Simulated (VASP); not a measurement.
# A vacancy on the In site in a supercell of InSe, part 5 of 5

Aim: the formation energy and local structure of a vacancy on the In site in InSe. The start is a cell from a database of measured crystal structures.

VASP 6.6.1, plane waves and PAW; the level of theory is named at each step.

So far. Step 6 (Reference Se): The run ended after 17 ionic steps, 0.244 eV below its first step, once forces and stress met EDIFFG = -0.02. Step 6 (Reference Se): Energy at zero smearing: -12.48036 eV.

The database entry behind the starting cell differs from later determinations by our own check (c about 1.7 % long), so it need not match the best structure at ambient conditions.

## Step 8: Going on with the relaxation

Level of this step: LDA; plane waves and PAW (In, Se) (VASP).

The relaxation goes on from its last finished geometry.

The input, INCAR:

```
SYSTEM = In15Se16
PREC = Normal
ENCUT = 300
EDIFF = 1E-05
NELM = 120
ISMEAR = 1
SIGMA = 0.2
LREAL = Auto
ALGO = Fast
GGA = CA
NBANDS = 92
LORBIT = 11
LWAVE = False
LCHARG = .TRUE.
KPAR = 4
LASPH = .TRUE.
IBRION = 2
NSW = 50
ISIF = 2
EDIFFG = -0.03
POTIM = 0.25
MAXMIX = 40
ISYM = 2
```

The input, POSCAR:

```
In15Se16
1.0
    7.9738043390      0.0000000000      0.0000000000
   -3.9869021694      6.9055171224      0.0000000000
    0.0000000000      0.0000000000     16.4312908722
In Se
15 16
Direct
    0.3509554124      0.6754777112      0.8344319504
    0.8245222888      0.1490445876      0.8344319504
    0.8245222888      0.6754777112      0.8344319504
    0.1685264741      0.3314735259      0.3340399181
    0.1685264741      0.8370529383      0.3340399181
    0.6629470617      0.3314735259      0.3340399181
    0.6666666700      0.8333333300      0.3291274478
    0.3333333300      0.1666666700      0.7342405586
    0.3408105994      0.6704053047      0.6674750739
    0.8295946953      0.1591894006      0.6674750739
    0.8295946953      0.6704053047      0.6674750739
    0.1689664238      0.3310335762      0.1647491152
    0.1689664238      0.8379328376      0.1647491152
    0.6620671624      0.3310335762      0.1647491152
    0.6666666700      0.8333333300      0.1614193390
    0.3333333300      0.1666666700      0.4139737225
    0.3361775702      0.6680887901      0.4086926360
    0.8319112099      0.1638224298      0.4086926360
    0.8319112099      0.6680887901      0.4086926360
    0.1962111361      0.3037888639      0.8651125866
    0.1962111361      0.8924222621      0.8651125866
    0.6075777379      0.3037888639      0.8651125866
    0.6666666700      0.8333333300      0.9218496644
    0.3333333300      0.1666666700      0.0826407329
    0.3309528472      0.6654764286      0.0876735540
    0.8345235714      0.1690471528      0.0876735540
    0.8345235714      0.6654764286      0.0876735540
    0.1877825077      0.3122174923      0.6172915710
    0.1877825077      0.8755650053      0.6172915710
    0.6244349947      0.3122174923      0.6172915710
    0.6666666700      0.8333333300      0.5851173893
```

The input, KPOINTS:

```
Automatic mesh
0
Gamma
4 4 2
0 0 0
```

The projector-augmented-wave data sets are In and Se (LDA family, release 64).

Run with:

```sh
> mpirun -np 4 vasp_std
```

Log:

```text
[... set-up lines as in an earlier step ...]
 entering main loop
       N       E                     dE             d eps       ncg     rms          rms(c)
DAV:   1     0.590021298406E+03    0.59002E+03   -0.36894E+04  1472   0.787E+02
DAV:   2    -0.603769250397E+02   -0.65040E+03   -0.62580E+03  1788   0.164E+02
DAV:   3    -0.129726757541E+03   -0.69350E+02   -0.68356E+02  1728   0.590E+01
DAV:   4    -0.131737822225E+03   -0.20111E+01   -0.19917E+01  1840   0.106E+01
DAV:   5    -0.131784458843E+03   -0.46637E-01   -0.46566E-01  1784   0.155E+00    0.198E+01
RMM:   6    -0.128246075253E+03    0.35384E+01   -0.48692E+00  1474   0.367E+00    0.115E+01
RMM:   7    -0.127725708913E+03    0.52037E+00   -0.49932E+00  1474   0.342E+00    0.249E+00
RMM:   8    -0.127554354151E+03    0.17135E+00   -0.11654E+00  1472   0.213E+00    0.664E-01
RMM:   9    -0.127534142351E+03    0.20212E-01   -0.91864E-02  1474   0.791E-01    0.458E-01
RMM:  10    -0.127536250938E+03   -0.21086E-02   -0.19189E-02  1581   0.267E-01    0.198E-01
RMM:  11    -0.127536512146E+03   -0.26121E-03   -0.39506E-03  1487   0.138E-01    0.925E-02
RMM:  12    -0.127536248320E+03    0.26383E-03   -0.10085E-03  1491   0.694E-02    0.572E-02
RMM:  13    -0.127536290428E+03   -0.42108E-04   -0.66253E-04  1488   0.445E-02    0.655E-02
RMM:  14    -0.127536276143E+03    0.14285E-04   -0.13604E-04  1388   0.245E-02    0.376E-02
RMM:  15    -0.127536277702E+03   -0.15587E-05   -0.38278E-05  1107   0.111E-02
   1 F= -.12753628E+03 E0= -.12753537E+03  d E =-.127536E+03
 curvature:   0.00 expect dE= 0.000E+00 dE for cont linesearch  0.000E+00
 trial: gam= 0.00000 g(F)=  0.392E-01 g(S)=  0.000E+00 ort = 0.000E+00 (trialstep = 0.100E+01)
 search vector abs. value=  0.392E-01
 bond charge predicted
       N       E                     dE             d eps       ncg     rms          rms(c)
DAV:   1    -0.127567765977E+03   -0.31490E-01   -0.42150E-01  1696   0.152E+00    0.333E-01
RMM:   2    -0.127570280028E+03   -0.25141E-02   -0.29507E-02  1472   0.411E-01    0.234E-01
RMM:   3    -0.127569903101E+03    0.37693E-03   -0.39570E-03  1484   0.164E-01    0.109E-01
RMM:   4    -0.127569876382E+03    0.26718E-04   -0.77932E-04  1500   0.673E-02    0.194E-01
RMM:   5    -0.127569797517E+03    0.78865E-04   -0.41878E-04  1473   0.411E-02    0.127E-01
RMM:   6    -0.127569803503E+03   -0.59861E-05   -0.25058E-04  1496   0.270E-02    0.242E-02
RMM:   7    -0.127569796822E+03    0.66816E-05   -0.30141E-05  1050   0.120E-02
   2 F= -.12756980E+03 E0= -.12756914E+03  d E =-.335191E-01
[... from here on, the cycles between the ionic steps are left out ...]
   3 F= -.12760240E+03 E0= -.12760229E+03  d E =-.661223E-01
   4 F= -.12760326E+03 E0= -.12760326E+03  d E =-.669776E-01
   5 F= -.12762543E+03 E0= -.12762593E+03  d E =-.221736E-01
   6 F= -.12766457E+03 E0= -.12766658E+03  d E =-.613160E-01
   7 F= -.12766911E+03 E0= -.12767180E+03  d E =-.658566E-01
   8 F= -.12768121E+03 E0= -.12768396E+03  d E =-.120999E-01
   9 F= -.12768443E+03 E0= -.12768722E+03  d E =-.153144E-01
  10 F= -.12769381E+03 E0= -.12769663E+03  d E =-.938486E-02
  11 F= -.12770606E+03 E0= -.12770903E+03  d E =-.216311E-01
  12 F= -.12771222E+03 E0= -.12771486E+03  d E =-.616020E-02
  13 F= -.12771298E+03 E0= -.12771527E+03  d E =-.691864E-02
  14 F= -.12771306E+03 E0= -.12771531E+03  d E =-.700641E-02
  15 F= -.12771496E+03 E0= -.12771723E+03  d E =-.189435E-02
  16 F= -.12771778E+03 E0= -.12772011E+03  d E =-.471564E-02
  17 F= -.12771929E+03 E0= -.12772166E+03  d E =-.151503E-02
 trial-energy change:   -0.001515  1 .order   -0.001569   -0.002634   -0.000503
 step:   5.0143(harm=  4.7913)  dis= 0.01353  next Energy=  -127.719367 (dE=-0.159E-02)
 bond charge predicted
       N       E                     dE             d eps       ncg     rms          rms(c)
DAV:   1    -0.127719276286E+03    0.17407E-04   -0.13757E-02  1640   0.280E-01    0.502E-02
RMM:   2    -0.127719328222E+03   -0.51936E-04   -0.68684E-04  1472   0.665E-02    0.178E-02
RMM:   3    -0.127719337544E+03   -0.93225E-05   -0.10010E-04  1449   0.263E-02    0.354E-03
RMM:   4    -0.127719339237E+03   -0.16932E-05   -0.16737E-05   916   0.103E-02
  18 F= -.12771934E+03 E0= -.12772172E+03  d E =-.155966E-02
 curvature:  -4.78 expect dE=-0.107E-02 dE for cont linesearch -0.515E-04
 trial: gam= 0.00000 g(F)=  0.224E-03 g(S)=  0.000E+00 ort =-0.125E-03 (trialstep = 0.410E+01)
 search vector abs. value=  0.224E-03
 reached required accuracy - stopping structural energy minimisation
```

Run time: 13 min. Hardware: 4 MPI ranks of Intel Xeon Platinum 8488C (Sapphire Rapids), shared host; peak memory 1.6 GiB.

Parts of OUTCAR (step 8):

```text
   NELECT =     141.0000    total number of electrons

 E-fermi :   2.5107

 k-point     1 :       0.0000    0.0000    0.0000
  band No.  band energies     occupation
    ...
     67       1.8190      2.00001
     68       1.8190      2.00001
     69       1.9873      2.00135
     70       1.9873      2.00135
     71       2.2739      2.07037
     72       3.3132     -0.00000
     73       3.4771     -0.00000
     74       3.9840     -0.00000
     75       4.0737     -0.00000
     76       4.0737     -0.00000
    ...

  Total       -3.3417349     -3.3417349     -5.0341916     -0.0000000      0.0000000     -0.0000000
  in kB       -5.9176478     -5.9176478     -8.9147026     -0.0000000      0.0000000     -0.0000000
  external PRESSURE =      -6.9166661 kB  Pullay stress =       0.0000000 kB

 POSITION                                       TOTAL-FORCE (eV/Angst)
 -----------------------------------------------------------------------------------
      0.02637      4.61890     13.64108         0.000554      0.000320      0.021767
      5.98035      1.12047     13.64108        -0.000000     -0.000640      0.021767
      3.96053      4.61890     13.64108        -0.000554      0.000320      0.021767
      0.00775      2.29736      5.45067         0.000441     -0.000255      0.016177
     -1.99345      5.76355      5.45067         0.000000      0.000509      0.016177
      3.97915      2.29736      5.45067        -0.000441     -0.000255      0.016177
      1.99345      5.75460      5.45279        -0.000000     -0.000000      0.003843
      1.99345      1.15092     12.24775        -0.000000     -0.000000     -0.001167
      0.02929      4.62059     10.89766         0.004316      0.002492     -0.028290
      5.98035      1.11710     10.89766        -0.000000     -0.004984     -0.028290
      3.95761      4.62059     10.89766        -0.004316      0.002492     -0.028290
      0.00752      2.29750      2.70811         0.001093     -0.000631     -0.025469
     -1.99345      5.76328      2.70811         0.000000      0.001262     -0.025469
      3.97939      2.29750      2.70811        -0.001093     -0.000631     -0.025469
      1.99345      5.75460      2.69753        -0.000000     -0.000000      0.000205
      1.99345      1.15092      6.75553        -0.000000     -0.000000     -0.012413
     -0.00419      4.60126      6.73658         0.003901      0.002252     -0.006726
      5.98035      1.15575      6.73658        -0.000000     -0.004504     -0.006726
      3.99109      4.60126      6.73658        -0.003901      0.002252     -0.006726
      0.29511      2.13146     14.37688        -0.002351      0.001357      0.009240
     -1.99345      6.09536     14.37688        -0.000000     -0.002715      0.009240
      3.69179      2.13146     14.37688         0.002351      0.001357      0.009240
      1.99345      5.75460     14.96528        -0.000000     -0.000000      0.024256
      1.99345      1.15092      1.40265        -0.000000     -0.000000      0.013867
[...]
-----------------------------------------------------------------------------------
    total drift:                               -0.000021     -0.000008     -0.038593

  FREE ENERGIE OF THE ION-ELECTRON SYSTEM (eV)
  ---------------------------------------------------
  free  energy   TOTEN  =      -127.7193392374 eV

  energy  without entropy=     -127.7264756984  energy(sigma->0) =     -127.72171806

[... 9 parts as in an earlier step ...]

[... 9 further parts left out ...]
```

The steps of the relaxation:

```csv
step,energy less that of the first step (eV),largest force (eV/Å)
1,0.0000,0.3791
2,-0.0335,0.3445
3,-0.0661,0.2804
4,-0.0670,0.2871
5,-0.0892,0.2867
6,-0.1283,0.2845
7,-0.1328,0.2875
8,-0.1449,0.1315
9,-0.1481,0.1214
10,-0.1575,0.1488
11,-0.1698,0.1423
12,-0.1759,0.0865
13,-0.1767,0.0740
14,-0.1768,0.0772
15,-0.1787,0.0669
16,-0.1815,0.0488
17,-0.1830,0.0324
18,-0.1831,0.0287
```

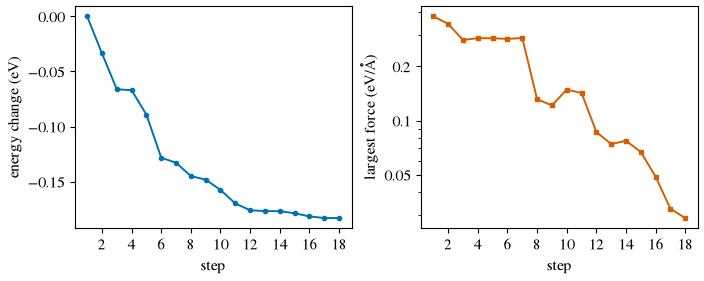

Energy and largest force along the relaxation.

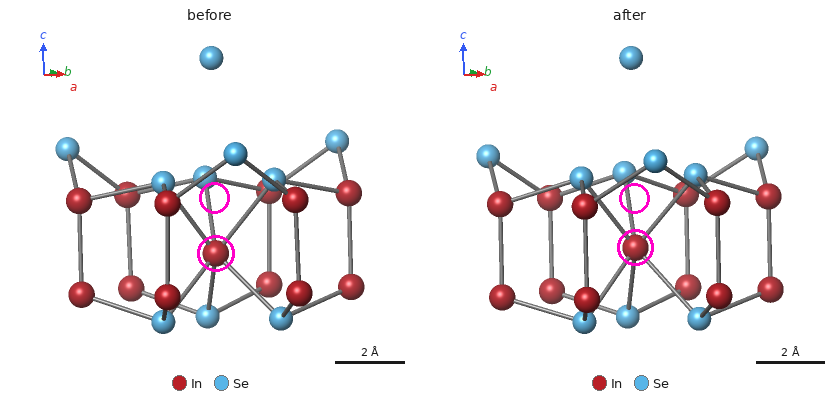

Before and after: the atoms that start within 5 Å of the centre. In8, which moves most, is ringed if it is among them. A ring with no atom in it marks the empty centre. Bonds to atoms that aren't drawn are left out.

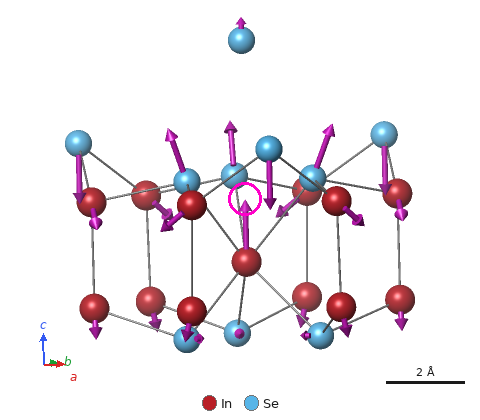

Displacements in the relaxation near the centre, exaggerated; the longest in the cell stands for 0.18 Å. A ring marks the centre wherever it is empty. Bonds to atoms that aren't drawn are left out.

The atoms that moved most (Å):

```csv
atom,dx,dy,dz,length
In8,0.000,0.000,0.183,0.183
Se23,0.000,0.000,-0.182,0.182
Se22,0.058,0.034,0.162,0.175
Se21,0.000,-0.067,0.162,0.175
Se20,-0.058,0.034,0.162,0.175
In1,-0.079,-0.046,-0.070,0.115
In2,0.000,0.091,-0.070,0.115
In3,0.079,-0.046,-0.070,0.115
```

The relaxed structure:

```xyz
31
Lattice="7.9738 0.0000 0.0000 -3.9869 6.9055 0.0000 0.0000 0.0000 16.4313" Properties=species:S:1:pos:R:3 pbc="T T T"
In    0.0264    4.6189   13.6411
In    5.9804    1.1205   13.6411
In    3.9605    4.6189   13.6411
In    0.0078    2.2974    5.4507
In   -1.9935    5.7635    5.4507
In    3.9792    2.2974    5.4507
In    1.9935    5.7546    5.4528
In    1.9935    1.1509   12.2478
In    0.0293    4.6206   10.8977
In    5.9804    1.1171   10.8977
In    3.9576    4.6206   10.8977
In    0.0075    2.2975    2.7081
In   -1.9935    5.7633    2.7081
In    3.9794    2.2975    2.7081
In    1.9935    5.7546    2.6975
Se    1.9935    1.1509    6.7555
Se   -0.0042    4.6013    6.7366
Se    5.9804    1.1558    6.7366
Se    3.9911    4.6013    6.7366
Se    0.2951    2.1315   14.3769
Se   -1.9935    6.0954   14.3769
Se    3.6918    2.1315   14.3769
Se    1.9935    5.7546   14.9653
Se    1.9935    1.1509    1.4027
Se   -0.0056    4.6004    1.4182
Se    5.9804    1.1574    1.4182
Se    3.9925    4.6004    1.4182
Se    0.2866    2.1364   10.1433
Se   -1.9935    6.0855   10.1433
Se    3.7003    2.1364   10.1433
Se    1.9935    5.7546    9.5706
```

Numbers from this step:

| Quantity | Value |
| --- | --- |
| electronic cycles | 157 |
| electrons | 141 |
| free energy (TOTEN) | -127.7193 eV |
| energy at zero smearing | -127.7217 eV |
| Fermi energy | 2.511 eV |
| metallic | yes |

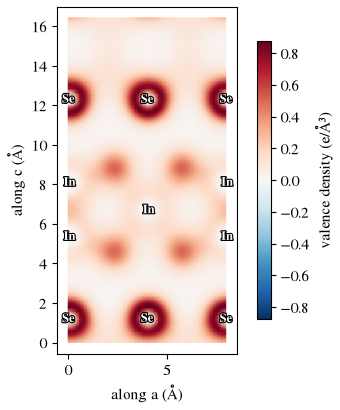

Valence density in the ac plane at fractional y = 0.167, through the centre, with atoms of In and Se within 0.45 Å of it. It is the smooth field of the valence electrons, not physical close to the nuclei.

The run ended after 18 ionic steps, 0.183 eV below its first step, once the forces on the free atoms met EDIFFG = -0.03.

The 4 first neighbours (In and Se) lie 2.66 Å from the site on average (2.63 to 2.74) in the perfect crystal and 1.92 Å on average after the relaxation (-27.9 %, spread from 1.44 to 2.08 Å).

## Step 9: Putting the energies together

This step: point defect, LDA; plane waves and PAW (VASP 6.6.1).

This step runs nothing: it gathers the runs above.

This step gave:

```
formation energy of the neutral defect : 2.494 eV
host formation enthalpy                : -0.4762 eV/atom
```

Formation energy:

```csv
formation energy (eV),largest move (Å)
2.494,1.292
```

E_f is E(defect cell) less E(perfect cell), corrected for the atoms exchanged with their references.

References, in eV an atom: In -3.228 (crystal I4/mmm) and Se -4.160 (crystal P3_121). They were run at the supercell's cutoff and functional, without U, and count both elements from their own phases.

## Step 10: Results

| Quantity | Value |
| --- | --- |
| formation energy at charge 0 | 2.494 eV |
| host formation enthalpy | -0.476 eV/atom |

What this shows: A vacancy on the In site costs 2.49 eV, with every exchanged atom at the energy of its element. The 4 first neighbours (In and Se) lie 2.66 Å from the site on average (2.63 to 2.74) in the perfect crystal and 1.92 Å on average after the relaxation (-27.9 %, spread from 1.44 to 2.08 Å). With metallic smearing the value can move by tenths of an eV with the k mesh. The supercell of 32 atoms is small, so interactions between images remain.

[Lines on the potential files, build, host, timing and source positions are cut from VASP's logs without a mark.]

[Logs are printed without paths, hosts, clocks, repeated set-up lines and the standing remarks that a program may print on its own settings, such as how far it seeks lower states.]

[Hosts, paths, dates, database ids (printed as entryN), source tags and the programs' standing remarks are cut or masked in the printed files.]

[Runs that stopped without an error message from VASP are left out.]

[In band tables of VASP the shares of atoms and orbitals are scaled to a sum of 1 inside the atoms' spheres.]
